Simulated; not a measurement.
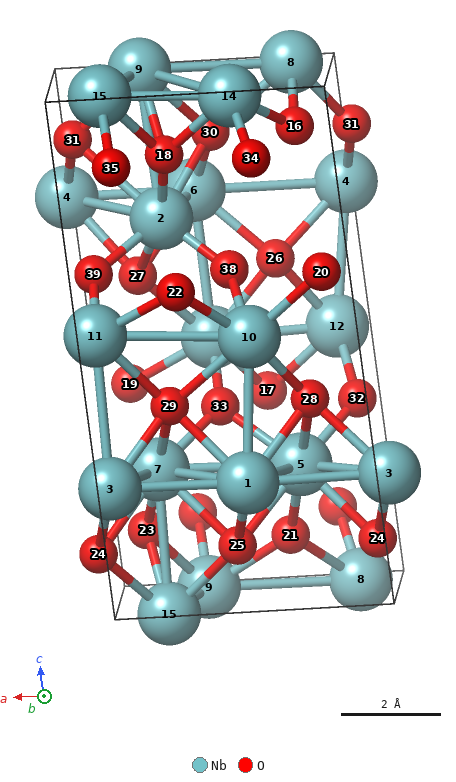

Fig. 1: The structure (ball-and-stick view of the cell of the calculation, seen at an oblique angle; atoms are numbered from 1 in the order of the input). An atom can appear more than once, as a periodic image.

# Run report: Nb5O8, single-point calculation (part 1 of 4)

The run: single-point calculation of Nb5O8 (defect cell, 39 atoms in the cell). Method and program: DFT PBE, scalar-relativistic, plane waves, PAW, spin-polarised.

The structure derives from a Materials Project entry. Figures and captions count atoms from 1; the log counts them from 0 in places.

The input
```yaml
crystal:
  lattice:
    - [0.0, -5.74278, 0.0]
    - [-3.032823, -1.435695, -7.017896]
    - [8.798171, -1.435695, -7.017896]
  atoms:
    - { symbol: Nb, position: [0.4675179428, 0.9123171836, 0.2429283063] }
    - { symbol: Nb, position: [0.6706957353, 0.4342224887, 0.7299287236] }
    - { symbol: Nb, position: [0.9589992032, 0.9101077896, 0.2463511649] }
    - { symbol: Nb, position: [0.0148773535, 0.0863079589, 0.7581298208] }
    - { symbol: Nb, position: [0.2857989214, 0.5911779542, 0.2519578889] }
    - { symbol: Nb, position: [0.5591242224, 0.0940233163, 0.7584834806] }
    - { symbol: Nb, position: [0.7955200333, 0.5879893472, 0.257596544] }
    - { symbol: Nb, position: [0.1408667697, 0.3150458093, 0.0072857894] }
    - { symbol: Nb, position: [0.6832494767, 0.335011295, 0.0108409628] }
    - { symbol: Nb, position: [0.3950508394, 0.8407042988, 0.5182388718] }
    - { symbol: Nb, position: [0.943690891, 0.7991095677, 0.5340307562] }
    - { symbol: Nb, position: [0.1110873006, 0.1650948699, 0.4868440249] }
    - { symbol: Nb, position: [0.5590208127, 0.1831921796, 0.479769389] }
    - { symbol: Nb, position: [0.3573351233, 0.6920986493, 0.9732427868] }
    - { symbol: Nb, position: [0.8208755887, 0.6566433127, 0.9842898854] }
    - { symbol: O, position: [0.1456423995, 0.5760813437, 0.9008573795], spin: 0.2 }
    - { symbol: O, position: [0.393082401, 0.0792999651, 0.3650267854] }
    - { symbol: O, position: [0.6235383185, 0.5832141451, 0.8605094521] }
    - { symbol: O, position: [0.8788369307, 0.0648638444, 0.3924366222] }
    - { symbol: O, position: [0.1029327349, 0.9177823033, 0.6397460254] }
    - { symbol: O, position: [0.3630385561, 0.4311526919, 0.1083457539] }
    - { symbol: O, position: [0.6308967344, 0.9268951962, 0.6168903592] }
    - { symbol: O, position: [0.8721781135, 0.419275927, 0.1322044799] }
    - { symbol: O, position: [0.04038505, 0.7321233727, 0.1106532276] }
    - { symbol: O, position: [0.5415896743, 0.7367448193, 0.1124737467] }
    - { symbol: O, position: [0.295938547, 0.2124461222, 0.6259329584], spin: 0.2 }
    - { symbol: O, position: [0.7915182462, 0.2500203888, 0.6102791287] }
    - { symbol: O, position: [0.2126709338, 0.7626627525, 0.3877421735] }
    - { symbol: O, position: [0.7147353555, 0.766972792, 0.3891346067] }
    - { symbol: O, position: [0.4642358062, 0.262727376, 0.8792884142], spin: 0.2 }
    - { symbol: O, position: [0.9579868937, 0.2554161648, 0.878662233], spin: 0.2 }
    - { symbol: O, position: [0.0611219845, 0.4252532404, 0.3620972156] }
    - { symbol: O, position: [0.5517547503, 0.4266008755, 0.3619036913] }
    - { symbol: O, position: [0.2981619354, 0.9362919771, 0.8658589533] }
    - { symbol: O, position: [0.8014649916, 0.9152200893, 0.862196037] }
    - { symbol: O, position: [0.2000397944, 0.0757387936, 0.1348209105] }
    - { symbol: O, position: [0.7006710529, 0.0759598036, 0.1385120812] }
    - { symbol: O, position: [0.4463944221, 0.5799143586, 0.6327385934], spin: 0.2 }
    - { symbol: O, position: [0.9322318133, 0.5688730451, 0.6374482592], spin: 0.2 }
magnetization:
  spin_polarized: true
basis:
  ecutwfc: 420
  fft_grid_basis: typed
kpoints:
  mp_grid: { grid: [2, 2, 1] }
hamiltonian:
  xc: pbe
  pseudopotentials: { kind: paw }
scf:
  occupations: { method: gaussian, width: 0.05 }
output:
  forces: true
  stress: false
  eigenvalues: true
  bader: true
  write_density: true
  volumetric_format: npy
  populations: true
```

Machine: 4 threads of Arm Neoverse V1, 24 GiB of memory available, shared host.

Run as:
```bash
dft run input.yaml --threads 4 --pin off --max-ram 10240MiB --backend cpu --events-out ev --progress --plain --runs-dir out
```

Output
```
Engine: dft, aarch64-unknown-linux-gnu
Pseudopotentials: kind: paw
Pseudopotential: Nb, paw, valence charge 13, recommended cutoff 420 eV (normal), Nb.paw
Pseudopotential: O, paw, valence charge 6, recommended cutoff 420 eV (normal), O.paw
Functional definition: PBE
  parameter kappa = 0.804
  parameter beta = 0.06672455060314922
  exchange = pbe_x(kappa = kappa, mu = beta*pi^2/3)
  correlation = pbe_c(beta = beta)
Crystal: 39 atoms, lattice volume = 476.815 Å³
Basis set: ecut = 420 eV, 9307 PW (Γ), exchange–correlation on 80×108×160 points (8 copies of the dense FFT grid, shifted against one another)
Bands: 210, of which v1, the nominal top of the filled ones, is band 170 counted from 1 (169 counted from 0)
Symmetry: 1 space group operations
Space group: P1 (ITA 1), of the structure as read, at distance tolerance 7.8e-5 Å
Magnetic group: BNS 1.1 (UNI 1), of the structure as read, at distance tolerance 7.8e-5 Å
k-points: 4
Non-local potential: Nb, projectors of the file, l = 0: 3, l = 1: 2, l = 2: 2, l = 3: 1
Non-local potential: O, projectors of the file, l = 0: 2, l = 1: 2, l = 2: 1
PAW form: soft (Blöchl's): semilocal exchange-correlation on the pseudo side does not see the compensation charge
PAW one-centre angular grid: Nb, 590 points (default); XC on 64 Gauss nodes
PAW one-centre angular grid: O, 110 points (default); XC on 64 Gauss nodes
Initial density: superposition of atomic densities (chi_scale 0.1, normalization cell, long waves kept (reshape's long-wave potential 0.57 eV rms))
Starting moments: Σ|m| = 1.2 μB on 6 of 39 sites
Initial wavefunctions: pseudopotential atomic-orbital guess
Functional: x = pbe(κ = 0.804, μ = 0.2195149727645171), c = pbe(β = 0.06672455060314922)
```

The run behind this (39 atoms in its input) took 3.2 min on 4 threads of Arm Neoverse V1. The machine was shared, so the time is rough. The program was a development build.
